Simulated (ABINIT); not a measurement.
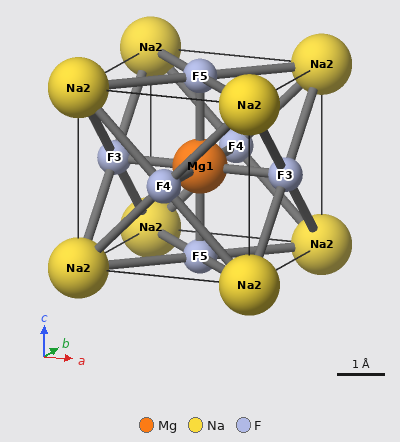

*The input geometry (ball-and-stick view of the cell of the calculation, seen slightly off an axis; atoms are numbered from 1 in the order of the input). An atom can appear more than once, as a periodic image.*

**Bethe–Salpeter calculation, with input and output: NaMgF3 (part 1 of 2)**

The run: Bethe–Salpeter calculation of NaMgF3 (Pm-3m, 5 atoms in the cell). Method and program: Kohn-Sham DFT of a periodic cell, LDA, PseudoDojo NC SR LDA v0.4.1 standard, BSE, no spin polarisation (ABINIT 10.8.3).

The structure derives from a Materials Project entry.

**The input**
```
# Datasets
ndtset 3

# Pseudopotentials
pp_dirpath "./"
pseudos "Mg.upf, Na.upf, F.upf"

# Structure
acell 7.4660036725 7.4660036725 7.4660036725
rprim
     1.0000000000     0.0000000000     0.0000000000
     0.0000000000     1.0000000000     0.0000000000
     0.0000000000     0.0000000000     1.0000000000
ntypat 3
znucl 12 11 9
natom 5
typat 1 2 3 3 3
xred
            1/2            1/2            1/2
            0.0            0.0            0.0
            0.0            1/2            1/2
            1/2            0.0            1/2
            1/2            1/2            0.0

# Plane-wave basis
ecut 40.0

# k points
kptopt 1
ngkpt 4 4 4
nshiftk 1
shiftk 0.11 0.21 0.31
chksymbreak 0
istwfk *1

# Exchange and correlation
ixc 7

# Bands and occupations
occopt 1

# SCF cycle
nstep 80
diemac 6.0

# Output
iomode 3
prteig 0
prtebands 0

# Dataset 1: ground state
nband1 20
tolvrs1 1.0e-12
prtden1 1
prtwf1 0
ngkpt1 4 4 4
nshiftk1 1
shiftk1 0.0 0.0 0.0

# Dataset 2: empty bands at fixed density
iscf2 -2
getden2 1
nband2 30
nbdbuf2 4
tolwfr2 1.0e-12
nstep2 120
prtden2 0

# Dataset 3: Bethe-Salpeter equation, Tamm-Dancoff
optdriver3 99
getwfk3 2
getden3 1
bs_calctype3 1
mbpt_sciss3 3.3 eV
bs_exchange_term3 1
bs_coulomb_term3 20
mdf_epsinf3 1.97
bs_coupling3 0
bs_algorithm3 1
bs_loband3 18
nband3 24
ecutwfn3 25.0
ecuteps3 2.0
bs_freq_mesh3 0.0 18.0 0.05 eV
zcut3 0.1 eV
inclvkb3 2
```

Machine: 1 thread of Intel Xeon (Granite Rapids), 32 GiB of memory available, shared host.

Launch command:
```bash
abinit run.abi > log 2>&1
```

**Output**
```
.Version 10.8.3 of ABINIT
 DATASET    1 : space group Pm -3 m (#221); Bravais cP (primitive cubic)
================================================================================
 Values of the parameters that define the memory need for DATASET  1.
     intxc =       0    ionmov =       0      iscf =       7    lmnmax =       5
     lnmax =       5     mgfft =      45  mpssoang =       3    mqgrid =    3001
     natom =       5  nloc_mem =       1    nspden =       1   nspinor =       1
    nsppol =       1      nsym =      48    n1xccc =    2501    ntypat =       3
    occopt =       1   xclevel =       1
       mpw =        5056          nfft =       91125          nkpt =          10
================================================================================
================================================================================

 DATASET    2 : space group Pm -3 m (#221); Bravais cP (primitive cubic)
================================================================================
 Values of the parameters that define the memory need for DATASET  2.
     intxc =       0    ionmov =       0      iscf =      -2    lmnmax =       5
     lnmax =       5     mgfft =      45  mpssoang =       3    mqgrid =    3001
     natom =       5  nloc_mem =       1    nspden =       1   nspinor =       1
    nsppol =       1      nsym =      48    n1xccc =    2501    ntypat =       3
    occopt =       1   xclevel =       1
       mpw =        5046          nfft =       91125          nkpt =          64
================================================================================
================================================================================

 DATASET    3 : space group Pm -3 m (#221); Bravais cP (primitive cubic)
================================================================================
 Values of the parameters that define the memory need for DATASET  3.
     intxc =       0    ionmov =       0      iscf =       7    lmnmax =       5
     lnmax =       5     mgfft =      36  mpssoang =       3    mqgrid =    3001
     natom =       5  nloc_mem =       1    nspden =       1   nspinor =       1
    nsppol =       1      nsym =      48    n1xccc =    2501    ntypat =       3
    occopt =       1   xclevel =       1
       mpw =        2504          nfft =       46656          nkpt =          64
================================================================================
================================================================================

--------------------------------------------------------------------------------
------------- Echo of variables that govern the present computation ------------
--------------------------------------------------------------------------------
 -outvars: echo values of preprocessed input variables --------
            acell      7.4660036725E+00  7.4660036725E+00  7.4660036725E+00 Bohr
              amu      2.43050000E+01  2.29897680E+01  1.89984032E+01
     bs_algorithm1          2
     bs_algorithm2          2
     bs_algorithm3          1
  bs_coulomb_term1         11
  bs_coulomb_term2         11
  bs_coulomb_term3         20
     bs_freq_mesh1     0.00000000E+00  0.00000000E+00  3.67493222E-04 Hartree
     bs_freq_mesh2     0.00000000E+00  0.00000000E+00  3.67493222E-04 Hartree
     bs_freq_mesh3     0.00000000E+00  6.61487799E-01  1.83746611E-03 Hartree
        bs_loband1          0
        bs_loband2          0
        bs_loband3         18
      chksymbreak           0
           diemac      6.00000000E+00
             ecut1     4.00000000E+01 Hartree
             ecut2     4.00000000E+01 Hartree
             ecut3     2.50000000E+01 Hartree
          ecuteps1     0.00000000E+00 Hartree
          ecuteps2     0.00000000E+00 Hartree
          ecuteps3     2.00000000E+00 Hartree
          ecutwfn1     0.00000000E+00 Hartree
          ecutwfn2     0.00000000E+00 Hartree
          ecutwfn3     2.50000000E+01 Hartree
           getden1          0
           getden2          1
           getden3          1
           getwfk1          0
           getwfk2          0
           getwfk3          2
             iscf1          7
             iscf2         -2
             iscf3          7
              ixc           7
           jdtset        1    2    3
                       outvar_i_n : Printing only first  50 k-points.
         kptrlatt        4    0    0      0    4    0      0    0    4
          kptrlen      2.98640147E+01
       mbpt_sciss1     0.00000000E+00 Hartree
       mbpt_sciss2     0.00000000E+00 Hartree
       mbpt_sciss3     1.21272763E-01 Hartree
       mdf_epsinf1     0.00000000E+00
       mdf_epsinf2     0.00000000E+00
       mdf_epsinf3     1.97000000E+00
            natom           5
            nband1         20
            nband2         30
            nband3         24
           nbdbuf1          0
           nbdbuf2          4
           nbdbuf3          0
           ndtset           3
            ngfft1         45      45      45
            ngfft2         45      45      45
            ngfft3         36      36      36
             nkpt1         10
             nkpt2         64
             nkpt3         64
           npweps1          0
           npweps2          0
           npweps3         57
            nstep1         80
            nstep2        120
            nstep3         80
             nsym          48
           ntypat           3
        optdriver1          0
        optdriver2          0
        optdriver3         99
           prtden1          1
           prtden2          0
           prtden3          1
        prtebands           0
           prteig           0
            prtwf1          0
            prtwf2          1
            prtwf3          1
           shiftk1     0.00000000E+00  0.00000000E+00  0.00000000E+00
           shiftk2     1.10000000E-01  2.10000000E-01  3.10000000E-01
           shiftk3     1.10000000E-01  2.10000000E-01  3.10000000E-01
          spgroup         221
           tolvrs1     1.00000000E-12
           tolvrs2     0.00000000E+00
           tolvrs3     0.00000000E+00
           tolwfr1     0.00000000E+00
           tolwfr2     1.00000000E-12
           tolwfr3     0.00000000E+00
            typat      1  2  3  3  3
                       outvars : Printing only first  50 k-points.
           xangst      1.9754194987E+00  1.9754194987E+00  1.9754194987E+00
                       0.0000000000E+00  0.0000000000E+00  0.0000000000E+00
                       0.0000000000E+00  1.9754194987E+00  1.9754194987E+00
                       1.9754194987E+00  0.0000000000E+00  1.9754194987E+00
                       1.9754194987E+00  1.9754194987E+00  0.0000000000E+00
            xcart      3.7330018362E+00  3.7330018362E+00  3.7330018362E+00
                       0.0000000000E+00  0.0000000000E+00  0.0000000000E+00
                       0.0000000000E+00  3.7330018362E+00  3.7330018362E+00
                       3.7330018362E+00  0.0000000000E+00  3.7330018362E+00
                       3.7330018362E+00  3.7330018362E+00  0.0000000000E+00
             xred      5.0000000000E-01  5.0000000000E-01  5.0000000000E-01
                       0.0000000000E+00  0.0000000000E+00  0.0000000000E+00
                       0.0000000000E+00  5.0000000000E-01  5.0000000000E-01
                       5.0000000000E-01  0.0000000000E+00  5.0000000000E-01
                       5.0000000000E-01  5.0000000000E-01  0.0000000000E+00
             zcut1     3.67493260E-03 Hartree
             zcut2     3.67493260E-03 Hartree
             zcut3     3.67493222E-03 Hartree
            znucl       12.00000   11.00000    9.00000

================================================================================

 chkinp: Checking input parameters for consistency, jdtset=   1.

 chkinp: Checking input parameters for consistency, jdtset=   2.

 chkinp: Checking input parameters for consistency, jdtset=   3.

================================================================================
== DATASET  1 ==================================================================

--- !DatasetInfo
iteration_state: {dtset: 1, }
dimensions: {natom: 5, nkpt: 10, mband: 20, nsppol: 1, nspinor: 1, nspden: 1, mpw: 5056, }
cutoff_energies: {ecut:  40.0, pawecutdg:  -1.0, }
electrons: {nelect:   4.00000000E+01, charge:   0.00000000E+00, occopt:   1.00000000E+00, tsmear:   1.00000000E-02, }
meta: {optdriver: 0, ionmov: 0, optcell: 0, iscf: 7, paral_kgb: 0, }
...

 Exchange-correlation functional for the present dataset will be:
  LDA: Perdew-Wang 92 LSD fit to Ceperley-Alder data - ixc=7
  J.P.Perdew and Y.Wang, PRB 45, 13244 (1992)

 Real(R)+Recip(G) space primitive vectors, cartesian coordinates (Bohr,Bohr^-1):
 R(1)=  7.4660037  0.0000000  0.0000000  G(1)=  0.1339405  0.0000000  0.0000000
 R(2)=  0.0000000  7.4660037  0.0000000  G(2)=  0.0000000  0.1339405  0.0000000
 R(3)=  0.0000000  0.0000000  7.4660037  G(3)=  0.0000000  0.0000000  0.1339405
 Unit cell volume ucvol=  4.1616408E+02 bohr^3
 Angles (23,13,12)=  9.00000000E+01  9.00000000E+01  9.00000000E+01 degrees

 getcut: wavevector=  0.0000  0.0000  0.0000  ngfft=  45  45  45
         ecut(hartree)=     40.000   => boxcut(ratio)=   2.07000

--- Pseudopotential description ------------------------------------------------
- pspini: atom type   1  psp file is ./Mg.upf
  12.00000  10.00000  180309                  znucl, zion, pspdat
12 -1012 1 -1 1510                            pspcod,pspxc,lmax,lloc,mmax
     nproj     2     2     0

- pspini: atom type   2  psp file is ./Na.upf
  11.00000   9.00000  180309                  znucl, zion, pspdat
12 -1012 1 -1 1968                            pspcod,pspxc,lmax,lloc,mmax
     nproj     2     2     0

- pspini: atom type   3  psp file is ./F.upf
   9.00000   7.00000  201202                  znucl, zion, pspdat
12 -1012 2 -1 824                             pspcod,pspxc,lmax,lloc,mmax
     nproj     2     2     1

   1.33785945E+03                                ecore*ucvol(ha*bohr**3)
--------------------------------------------------------------------------------

================================================================================

--- !BeginCycle
iteration_state: {dtset: 1, }
solver: {iscf: 7, nstep: 80, nline: 4, wfoptalg: 0, }
tolerances: {tolvrs: 1.00E-12, }
...

     iter   Etot(hartree)      deltaE(h)  residm     vres2
 ETOT  1  -178.51081676077    -1.785E+02 3.301E-01 1.559E+02
 ETOT  2  -178.94518430962    -4.344E-01 9.314E-04 4.328E+01
 ETOT  3  -178.95499918111    -9.815E-03 6.625E-05 2.066E+01
 ETOT  4  -178.95053181101     4.467E-03 1.660E-03 3.185E+01
 ETOT  5  -178.95836816838    -7.836E-03 7.827E-05 2.144E+00
 ETOT  6  -178.95876265087    -3.945E-04 4.111E-05 7.295E-02
 ETOT  7  -178.95877653869    -1.389E-05 8.563E-07 2.570E-03
 ETOT  8  -178.95877706742    -5.287E-07 2.196E-08 2.291E-05
 ETOT  9  -178.95877706856    -1.139E-09 9.141E-10 8.996E-06
 ETOT 10  -178.95877707038    -1.815E-09 9.475E-11 4.076E-10
 ETOT 11  -178.95877707037     5.969E-12 2.367E-14 6.388E-12
 ETOT 12  -178.95877707036     1.020E-11 1.377E-16 2.673E-12
 ETOT 13  -178.95877707037    -1.074E-11 7.103E-18 8.592E-15

 At SCF step   13       vres2   =  8.59E-15 < tolvrs=  1.00E-12 =>converged.

 Cartesian components of stress tensor (hartree/bohr^3)
  sigma(1 1)=  2.28766441E-04  sigma(3 2)=  0.00000000E+00
  sigma(2 2)=  2.28766441E-04  sigma(3 1)=  0.00000000E+00
  sigma(3 3)=  2.28766441E-04  sigma(2 1)=  0.00000000E+00

--- !ResultsGS
iteration_state: {dtset: 1, }
comment   : Summary of ground state results
lattice_vectors:
- [  7.4660037,   0.0000000,   0.0000000, ]
- [  0.0000000,   7.4660037,   0.0000000, ]
- [  0.0000000,   0.0000000,   7.4660037, ]
lattice_lengths: [   7.46600,    7.46600,    7.46600, ]
lattice_angles: [ 90.000,  90.000,  90.000, ] # degrees, (23, 13, 12)
lattice_volume:   4.1616408E+02
convergence: {deltae: -1.074E-11, res2:  8.592E-15, residm:  7.103E-18, diffor: null, }
etotal    :  -1.78958777E+02
entropy   :   0.00000000E+00
fermie    :  -4.11492666E-02
cartesian_stress_tensor: # hartree/bohr^3
- [  2.28766441E-04,   0.00000000E+00,   0.00000000E+00, ]
- [  0.00000000E+00,   2.28766441E-04,   0.00000000E+00, ]
- [  0.00000000E+00,   0.00000000E+00,   2.28766441E-04, ]
pressure_GPa:  -6.7305E+00
xred      :
- [  5.0000E-01,   5.0000E-01,   5.0000E-01, Mg]
- [  0.0000E+00,   0.0000E+00,   0.0000E+00, Na]
- [  0.0000E+00,   5.0000E-01,   5.0000E-01,  F]
- [  5.0000E-01,   0.0000E+00,   5.0000E-01,  F]
- [  5.0000E-01,   5.0000E-01,   0.0000E+00,  F]
cartesian_forces: # hartree/bohr
- [ -0.00000000E+00,  -0.00000000E+00,  -0.00000000E+00, ]
- [ -0.00000000E+00,  -0.00000000E+00,  -0.00000000E+00, ]
- [ -0.00000000E+00,  -0.00000000E+00,  -0.00000000E+00, ]
- [ -0.00000000E+00,  -0.00000000E+00,  -0.00000000E+00, ]
- [ -0.00000000E+00,  -0.00000000E+00,  -0.00000000E+00, ]
force_length_stats: {min:   0.00000000E+00, max:   0.00000000E+00, mean:   0.00000000E+00, }
...

 Integrated electronic density in atomic spheres:
 ------------------------------------------------
 Atom  Sphere_radius  Integrated_density
    1        2.00000          8.42039163
    2        2.00000          7.89793605
    3        2.00000          7.05263865
    4        2.00000          7.05263865
    5        2.00000          7.05263865
================================================================================

 ----iterations are completed or convergence reached----

 Mean square residual over all n,k,spin=   53.420E-20; max=  71.029E-19
 reduced coordinates (array xred) for    5 atoms
       0.500000000000      0.500000000000      0.500000000000
       0.000000000000      0.000000000000      0.000000000000
       0.000000000000      0.500000000000      0.500000000000
       0.500000000000      0.000000000000      0.500000000000
       0.500000000000      0.500000000000      0.000000000000
 rms dE/dt=  0.0000E+00; max dE/dt=  0.0000E+00; dE/dt below (all hartree)
    1       0.000000000000      0.000000000000      0.000000000000
    2       0.000000000000      0.000000000000      0.000000000000
    3       0.000000000000      0.000000000000      0.000000000000
    4       0.000000000000      0.000000000000      0.000000000000
    5       0.000000000000      0.000000000000      0.000000000000

 cartesian coordinates (angstrom) at end:
    1      1.97541949866240     1.97541949866240     1.97541949866240
    2      0.00000000000000     0.00000000000000     0.00000000000000
    3      0.00000000000000     1.97541949866240     1.97541949866240
    4      1.97541949866240     0.00000000000000     1.97541949866240
    5      1.97541949866240     1.97541949866240     0.00000000000000
```

The ABINIT run behind this (5 atoms in its input) took 3 min on one thread of Intel Xeon 6975P-C (Granite Rapids). The machine was shared with other jobs.
